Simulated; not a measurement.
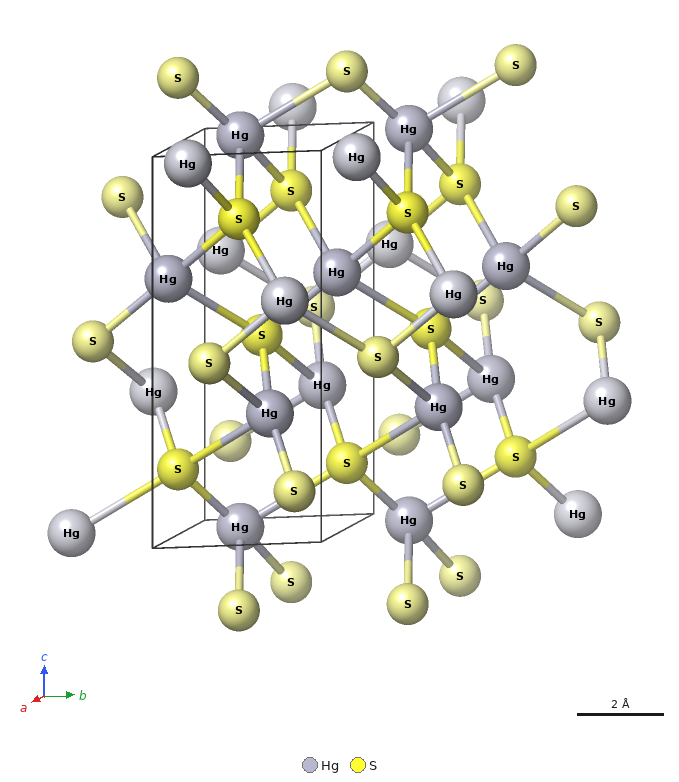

**Figure 1.** The structure as given in the input (ball-and-stick view of the cell of the calculation, repeated 1 × 2 × 1, seen slightly off an axis; neighbours outside the cell are drawn fainter). An atom can appear more than once, as a periodic image.

## HgS: phonon calculation (part 1 of 2)

The run: phonon calculation of HgS (6 atoms in the cell). Method and program: DFT, LDA, all-electron LAPW, scalar-relativistic; harmonic phonons by finite displacements, no spin polarisation.

The structure derives from an entry of the Crystallography Open Database. It belongs to a series of runs on one base structure; here: volume scaled by 1.015.

Input file:
```yaml
crystal:
  lattice:
    - [4.05614404421, 0.0, 0.0]
    - [-2.0280720221, 3.5127237837, 0.0]
    - [0.0, 0.0, 9.33014066184]
  atoms:
    - { symbol: Hg, position: [0.695635133651, 0.0, 0.666666666667] }
    - { symbol: Hg, position: [0.0, 0.695635133651, 0.333333333333] }
    - { symbol: Hg, position: [0.304364866349, 0.304364866349, 0.0] }
    - { symbol: S, position: [0.511665260231, 0.0, 0.166666666667] }
    - { symbol: S, position: [0.0, 0.511665260231, 0.833333333333] }
    - { symbol: S, position: [0.488334739769, 0.488334739769, 0.5] }
kpoints:
  mp_grid: { grid: [6, 6, 2] }
scf:
  occupations: { method: fixed }
hamiltonian:
  xc: lda
  pseudopotentials: { kind: all_electron, lapw: { basis_error: 0.0005 } }
phonons:
  supercell: [1, 1, 1]
```

Command:
```bash
dft run input.yaml --threads 2 --pin off --max-ram 6144MiB --backend cpu --events-out ev --progress --plain --runs-dir out
```

What the program printed:
```
LAPW: plane waves up to 9.392 Å⁻¹, error target 5.0e-4 eV per atom; small_component_spin mean_spin; S in spheres of 1.008 Å, 14 of its electrons in bands, Dirac shells []; Hg in spheres of 1.305 Å, 44 of its electrons in bands, Dirac shells [] (how accurate: hamiltonian.pseudopotentials.lapw.basis_error, Limitations)
Engine: dft, aarch64-unknown-linux-gnu
Pseudopotentials: kind: all_electron
Pseudopotential: Hg, LAPW, valence charge 44, lapw/all_electron/scalar/gaussian/Hg, Koelling and Harmon's equation, gaussian nucleus
Pseudopotential: S, LAPW, valence charge 14, lapw/all_electron/scalar/gaussian/S, Koelling and Harmon's equation, gaussian nucleus
Functional definition: SPW92
  exchange = slater_x
  correlation = pw_c
davidson cushion auto → on  (no smearing: the cushion is to keep the highest requested band from converging to the state above it; pin scf.eigensolver.cushion to override)
Crystal: 6 atoms, lattice volume = 132.937 Å³
Basis set: ecut = 336.1079324288505 eV, 1851 PW (Γ), exchange–correlation at level 2
Bands: 105, of which v1, the nominal top of the filled ones, is band 87 counted from 1 (86 counted from 0)
Symmetry: 6 space group operations
k-points: 14 of 72 (time reversal used)
Non-local potential: Hg, projectors of the file, none
Non-local potential: S, projectors of the file, none
Initial density: superposition of atomic densities (chi_scale 0.1, normalization cell, long waves kept (reshape's long-wave potential 0.00 eV rms))
Initial wavefunctions: plane waves of lowest kinetic energy (no species holds an atomic orbital)
Functional: x = slater, c = lda
iter 1 solved again at ethr=2.14e-3 eV; its pass at ethr=1.00e-1 eV (dr2=3.72e0 eV) is discarded
SCF iter   1: F=—  HF=-1633110.263677 eV  |F-HF|=—  |Δ(HF+E_count)|=         —  Δρ=3.78e-2  dr2=3.73e0  ethr=2.14e-3  ⟨swp⟩=2.0  Hψ=9193  notcnv=0
preconditioner: auto → Resta (q_TF=auto, 2.853 Å⁻¹)  ε∞=4.4  [insulator: Δε(μ)=1.388 eV  Ē_g=12.920 eV  n_scr=50 (ndim 8)  ℏωp=23.7 eV  f_vac=0.168  ε∞_Penn≈4.4]
SCF iter   2: F=—  HF=-1633108.889443 eV  |F-HF|=—  |Δ(HF+E_count)|=    1.37e0  Δρ=1.45e-2  dr2=4.70e-1  ethr=2.14e-3  ⟨swp⟩=3.0  Hψ=4417  notcnv=0
SCF iter   3: F=—  HF=-1633108.762761 eV  |F-HF|=—  |Δ(HF+E_count)|=   1.27e-1  Δρ=8.95e-3  dr2=1.83e-1  ethr=2.70e-4  ⟨swp⟩=2.0  Hψ=4326  notcnv=0
iter 4 solved again at ethr=4.91e-6 eV; its pass at ethr=1.05e-4 eV (dr2=8.54e-3 eV) is discarded
SCF iter   4: F=—  HF=-1633108.710248 eV  |F-HF|=—  |Δ(HF+E_count)|=         —  Δρ=2.51e-3  dr2=8.52e-3  ethr=4.91e-6  ⟨swp⟩=2.0  Hψ=7634  notcnv=0
the basis was enlarged: its passes take 801.8 KiB over the memory plan, 2 of 2 planned eigensolver slots
SCF iter   5: F=—  HF=-1633108.704895 eV  |F-HF|=—  |Δ(HF+E_count)|=   5.35e-3  Δρ=7.81e-4  dr2=7.34e-4  ethr=4.90e-6  ⟨swp⟩=3.0  Hψ=4384  notcnv=0
SCF iter   6: F=—  HF=-1633108.704891 eV  |F-HF|=—  |Δ(HF+E_count)|=   3.73e-6  Δρ=2.33e-4  dr2=9.49e-5  ethr=4.22e-7  ⟨swp⟩=3.0  Hψ=4402  notcnv=0
SCF iter   7: F=—  HF=-1633108.704888 eV  |F-HF|=—  |Δ(HF+E_count)|=   2.58e-6  Δρ=5.74e-5  dr2=6.94e-6  ethr=5.45e-8  ⟨swp⟩=2.6  Hψ=4339  notcnv=0
SCF iter   8: F=—  HF=-1633108.704885 eV  |F-HF|=—  |Δ(HF+E_count)|=   2.78e-6  Δρ=1.44e-5  dr2=3.50e-7  ethr=3.99e-9  ⟨swp⟩=3.0  Hψ=4428  notcnv=0
SCF iter   9: F=—  HF=-1633108.704885 eV  |F-HF|=—  |Δ(HF+E_count)|=   1.63e-8  Δρ=4.79e-6  dr2=3.16e-8  ethr=2.01e-10  ⟨swp⟩=3.0  Hψ=4447  notcnv=0
SCF iter  10: F=—  HF=-1633108.704885 eV  |F-HF|=—  |Δ(HF+E_count)|=   1.26e-8  Δρ=8.79e-7  dr2=1.23e-9  ethr=2.42e-11 (applied; sched 1.81e-11)  ⟨swp⟩=3.0  Hψ=4565  notcnv=0
SCF iter  11: F=-1633108.704885 eV  HF=-1633108.704885 eV  |F-HF|=3.03e-9  |Δ(HF+E_count)|=  4.66e-10  Δρ=3.16e-7  dr2=1.13e-10  ethr=2.28e-11 (applied; sched 1.00e-12)  ⟨swp⟩=2.0  Hψ=4326  notcnv=0
SCF 1 converged in 11 iterations: F = -1633108.704885 eV  dr2 = 1.13e-10
Symmetry: 1 space group operations
k-points: 40 of 72 (time reversal used)
Initial density: handed on by an earlier stage of this run
Initial wavefunctions: plane waves of lowest kinetic energy (no species holds an atomic orbital; no wavefunctions were taken with the density)
iter 1 solved again at ethr=8.04e-8 eV; its pass at ethr=1.00e-1 eV (dr2=1.40e-4 eV) is discarded
SCF iter   1: F=—  HF=-1633108.704741 eV  |F-HF|=—  |Δ(HF+E_count)|=         —  Δρ=2.28e-4  dr2=1.15e-4  ethr=8.04e-8  ⟨swp⟩=4.9  Hψ=33819  notcnv=0
preconditioner: auto → Resta (q_TF=auto, 2.853 Å⁻¹)  ε∞=4.1  [insulator: Δε(μ)=1.083 eV  Ē_g=13.410 eV  n_scr=50 (ndim 8)  ℏωp=23.7 eV  f_vac=0.173  ε∞_Penn≈4.1]
SCF iter   2: F=—  HF=-1633108.704710 eV  |F-HF|=—  |Δ(HF+E_count)|=   3.08e-5  Δρ=1.24e-4  dr2=3.13e-5  ethr=6.60e-8  ⟨swp⟩=3.0  Hψ=12492  notcnv=0
iter 3 solved again at ethr=1.76e-9 eV; its pass at ethr=1.80e-8 eV (dr2=3.07e-6 eV) is discarded
SCF iter   3: F=—  HF=-1633108.704702 eV  |F-HF|=—  |Δ(HF+E_count)|=   8.30e-6  Δρ=3.69e-5  dr2=3.07e-6  ethr=1.76e-9  ⟨swp⟩=2.0  Hψ=22357  notcnv=0
SCF iter   4: F=—  HF=-1633108.704701 eV  |F-HF|=—  |Δ(HF+E_count)|=   1.50e-6  Δρ=1.64e-5  dr2=4.38e-7  ethr=1.76e-9  ⟨swp⟩=3.0  Hψ=12839  notcnv=0
SCF iter   5: F=—  HF=-1633108.704701 eV  |F-HF|=—  |Δ(HF+E_count)|=   1.56e-7  Δρ=5.20e-6  dr2=3.56e-8  ethr=2.52e-10  ⟨swp⟩=3.0  Hψ=12512  notcnv=0
SCF iter   6: F=—  HF=-1633108.704701 eV  |F-HF|=—  |Δ(HF+E_count)|=  9.31e-10  Δρ=1.85e-6  dr2=4.56e-9  ethr=2.28e-11 (applied; sched 2.05e-11)  ⟨swp⟩=2.0  Hψ=12360  notcnv=0
SCF iter   7: F=-1633108.704701 eV  HF=-1633108.704701 eV  |F-HF|=1.40e-9  |Δ(HF+E_count)|=   2.10e-9  Δρ=3.66e-7  dr2=3.55e-10  ethr=2.28e-11 (applied; sched 2.62e-12)  ⟨swp⟩=2.0  Hψ=12360  notcnv=0
SCF 2 converged in 7 iterations: F = -1633108.704701 eV  dr2 = 3.55e-10
iter 1 solved again at ethr=1.35e-7 eV; its pass at ethr=1.00e-1 eV (dr2=2.35e-4 eV) is discarded
SCF iter   1: F=—  HF=-1633108.704549 eV  |F-HF|=—  |Δ(HF+E_count)|=         —  Δρ=2.39e-4  dr2=1.94e-4  ethr=1.35e-7  ⟨swp⟩=4.7  Hψ=33046  notcnv=0
preconditioner: auto → Resta (q_TF=auto, 2.853 Å⁻¹)  ε∞=4.1  [insulator: Δε(μ)=1.078 eV  Ē_g=13.407 eV  n_scr=50 (ndim 8)  ℏωp=23.7 eV  f_vac=0.173  ε∞_Penn≈4.1]
SCF iter   2: F=—  HF=-1633108.704505 eV  |F-HF|=—  |Δ(HF+E_count)|=   4.38e-5  Δρ=1.14e-4  dr2=2.78e-5  ethr=1.11e-7  ⟨swp⟩=3.0  Hψ=12658  notcnv=0
SCF iter   3: F=—  HF=-1633108.704498 eV  |F-HF|=—  |Δ(HF+E_count)|=   7.25e-6  Δρ=4.55e-5  dr2=3.73e-6  ethr=1.60e-8  ⟨swp⟩=3.0  Hψ=12840  notcnv=0
SCF iter   4: F=—  HF=-1633108.704497 eV  |F-HF|=—  |Δ(HF+E_count)|=   8.41e-7  Δρ=1.53e-5  dr2=4.04e-7  ethr=2.14e-9  ⟨swp⟩=3.0  Hψ=12843  notcnv=0
SCF iter   5: F=—  HF=-1633108.704497 eV  |F-HF|=—  |Δ(HF+E_count)|=   1.76e-7  Δρ=5.45e-6  dr2=6.78e-8  ethr=2.32e-10  ⟨swp⟩=3.0  Hψ=12816  notcnv=0
SCF iter   6: F=—  HF=-1633108.704497 eV  |F-HF|=—  |Δ(HF+E_count)|=   2.24e-8  Δρ=2.51e-6  dr2=8.39e-9  ethr=3.90e-11  ⟨swp⟩=3.0  Hψ=12680  notcnv=0
iter 7 solved again at ethr=1.00e-12 eV; its pass at ethr=4.82e-12 eV (dr2=6.25e-10 eV) is discarded
SCF iter   7: F=-1633108.704497 eV  HF=-1633108.704497 eV  |F-HF|=9.31e-10  |Δ(HF+E_count)|=   3.03e-9  Δρ=6.01e-7  dr2=6.24e-10  ethr=1.71e-11 (applied; sched 1.00e-12)  ⟨swp⟩=2.0  Hψ=21600  notcnv=0
SCF 3 converged in 7 iterations: F = -1633108.704497 eV  dr2 = 6.24e-10
iter 1 solved again at ethr=1.19e-7 eV; its pass at ethr=1.00e-1 eV (dr2=2.06e-4 eV) is discarded
SCF iter   1: F=—  HF=-1633108.704539 eV  |F-HF|=—  |Δ(HF+E_count)|=         —  Δρ=2.42e-4  dr2=1.99e-4  ethr=1.19e-7  ⟨swp⟩=4.8  Hψ=33119  notcnv=0
preconditioner: auto → Resta (q_TF=auto, 2.853 Å⁻¹)  ε∞=4.1  [insulator: Δε(μ)=1.086 eV  Ē_g=13.413 eV  n_scr=50 (ndim 8)  ℏωp=23.7 eV  f_vac=0.173  ε∞_Penn≈4.1]
SCF iter   2: F=—  HF=-1633108.704494 eV  |F-HF|=—  |Δ(HF+E_count)|=   4.53e-5  Δρ=1.15e-4  dr2=2.82e-5  ethr=1.14e-7  ⟨swp⟩=3.0  Hψ=12656  notcnv=0
SCF iter   3: F=—  HF=-1633108.704486 eV  |F-HF|=—  |Δ(HF+E_count)|=   7.31e-6  Δρ=4.58e-5  dr2=3.77e-6  ethr=1.62e-8  ⟨swp⟩=3.0  Hψ=12834  notcnv=0
SCF iter   4: F=—  HF=-1633108.704485 eV  |F-HF|=—  |Δ(HF+E_count)|=   9.10e-7  Δρ=1.49e-5  dr2=3.83e-7  ethr=2.17e-9  ⟨swp⟩=3.0  Hψ=12854  notcnv=0
SCF iter   5: F=—  HF=-1633108.704485 eV  |F-HF|=—  |Δ(HF+E_count)|=   9.62e-8  Δρ=5.27e-6  dr2=6.75e-8  ethr=2.20e-10  ⟨swp⟩=3.0  Hψ=12827  notcnv=0
SCF iter   6: F=—  HF=-1633108.704485 eV  |F-HF|=—  |Δ(HF+E_count)|=   4.38e-8  Δρ=2.51e-6  dr2=8.42e-9  ethr=3.88e-11  ⟨swp⟩=3.0  Hψ=12686  notcnv=0
iter 7 solved again at ethr=1.00e-12 eV; its pass at ethr=4.84e-12 eV (dr2=5.96e-10 eV) is discarded
SCF iter   7: F=-1633108.704485 eV  HF=-1633108.704485 eV  |F-HF|=2.33e-10  |Δ(HF+E_count)|=   1.40e-9  Δρ=5.94e-7  dr2=5.96e-10  ethr=1.71e-11 (applied; sched 1.00e-12)  ⟨swp⟩=2.0  Hψ=21600  notcnv=0
SCF 4 converged in 7 iterations: F = -1633108.704485 eV  dr2 = 5.96e-10
iter 1 solved again at ethr=1.09e-7 eV; its pass at ethr=1.00e-1 eV (dr2=1.89e-4 eV) is discarded
SCF iter   1: F=—  HF=-1633108.704449 eV  |F-HF|=—  |Δ(HF+E_count)|=         —  Δρ=2.13e-4  dr2=1.65e-4  ethr=1.09e-7  ⟨swp⟩=4.8  Hψ=33160  notcnv=0
iter 2 solved again at ethr=7.49e-9 eV; its pass at ethr=9.47e-8 eV (dr2=1.30e-5 eV) is discarded
SCF iter   2: F=—  HF=-1633108.704416 eV  |F-HF|=—  |Δ(HF+E_count)|=   3.32e-5  Δρ=9.15e-5  dr2=1.30e-5  ethr=7.49e-9  ⟨swp⟩=2.0  Hψ=22047  notcnv=0
SCF iter   3: F=—  HF=-1633108.704413 eV  |F-HF|=—  |Δ(HF+E_count)|=   2.34e-6  Δρ=4.17e-5  dr2=2.80e-6  ethr=7.48e-9  ⟨swp⟩=2.6  Hψ=12392  notcnv=0
SCF iter   4: F=—  HF=-1633108.704413 eV  |F-HF|=—  |Δ(HF+E_count)|=   3.09e-7  Δρ=9.86e-6  dr2=1.76e-7  ethr=1.61e-9  ⟨swp⟩=3.0  Hψ=12993  notcnv=0
SCF iter   5: F=—  HF=-1633108.704413 eV  |F-HF|=—  |Δ(HF+E_count)|=   1.91e-8  Δρ=3.05e-6  dr2=1.56e-8  ethr=1.01e-10  ⟨swp⟩=3.0  Hψ=12815  notcnv=0
SCF iter   6: F=—  HF=-1633108.704413 eV  |F-HF|=—  |Δ(HF+E_count)|=   1.40e-8  Δρ=1.42e-6  dr2=2.65e-9  ethr=2.29e-11 (applied; sched 8.98e-12)  ⟨swp⟩=2.0  Hψ=12361  notcnv=0
SCF iter   7: F=-1633108.704413 eV  HF=-1633108.704413 eV  |F-HF|=4.66e-10  |Δ(HF+E_count)|=   3.96e-9  Δρ=4.63e-7  dr2=3.52e-10  ethr=2.28e-11 (applied; sched 1.52e-12)  ⟨swp⟩=2.0  Hψ=12360  notcnv=0
SCF 5 converged in 7 iterations: F = -1633108.704413 eV  dr2 = 3.52e-10
iter 1 solved again at ethr=4.25e-8 eV; its pass at ethr=1.00e-1 eV (dr2=7.40e-5 eV) is discarded
SCF iter   1: F=—  HF=-1633108.704648 eV  |F-HF|=—  |Δ(HF+E_count)|=         —  Δρ=1.63e-4  dr2=4.96e-5  ethr=4.25e-8  ⟨swp⟩=5.0  Hψ=34673  notcnv=0
preconditioner: auto → Resta (q_TF=auto, 2.853 Å⁻¹)  ε∞=4.1  [insulator: Δε(μ)=1.087 eV  Ē_g=13.410 eV  n_scr=50 (ndim 8)  ℏωp=23.7 eV  f_vac=0.173  ε∞_Penn≈4.1]
SCF iter   2: F=—  HF=-1633108.704636 eV  |F-HF|=—  |Δ(HF+E_count)|=   1.22e-5  Δρ=8.65e-5  dr2=1.29e-5  ethr=2.85e-8  ⟨swp⟩=2.6  Hψ=12405  notcnv=0
SCF iter   3: F=—  HF=-1633108.704633 eV  |F-HF|=—  |Δ(HF+E_count)|=   2.92e-6  Δρ=2.55e-5  dr2=1.35e-6  ethr=7.41e-9  ⟨swp⟩=3.0  Hψ=12930  notcnv=0
SCF iter   4: F=—  HF=-1633108.704633 eV  |F-HF|=—  |Δ(HF+E_count)|=   2.43e-7  Δρ=7.89e-6  dr2=1.43e-7  ethr=7.76e-10  ⟨swp⟩=3.0  Hψ=13201  notcnv=0
SCF iter   5: F=—  HF=-1633108.704633 eV  |F-HF|=—  |Δ(HF+E_count)|=   2.61e-8  Δρ=3.39e-6  dr2=1.89e-8  ethr=8.23e-11  ⟨swp⟩=3.0  Hψ=12868  notcnv=0
SCF iter   6: F=—  HF=-1633108.704633 eV  |F-HF|=—  |Δ(HF+E_count)|=   1.65e-8  Δρ=1.59e-6  dr2=4.25e-9  ethr=2.29e-11 (applied; sched 1.09e-11)  ⟨swp⟩=2.1  Hψ=12364  notcnv=0
SCF iter   7: F=-1633108.704633 eV  HF=-1633108.704633 eV  |F-HF|=2.33e-10  |Δ(HF+E_count)|=   3.26e-9  Δρ=5.37e-7  dr2=5.11e-10  ethr=2.28e-11 (applied; sched 2.44e-12)  ⟨swp⟩=2.0  Hψ=12360  notcnv=0
SCF 6 converged in 7 iterations: F = -1633108.704633 eV  dr2 = 5.11e-10
iter 1 solved again at ethr=4.18e-8 eV; its pass at ethr=1.00e-1 eV (dr2=7.27e-5 eV) is discarded
```

Timing: the LDA phonon run behind this took 19 min on 2 threads of Arm Neoverse V1, with a peak memory of 1.2 GiB. The host was shared with other jobs. The program was a development build.
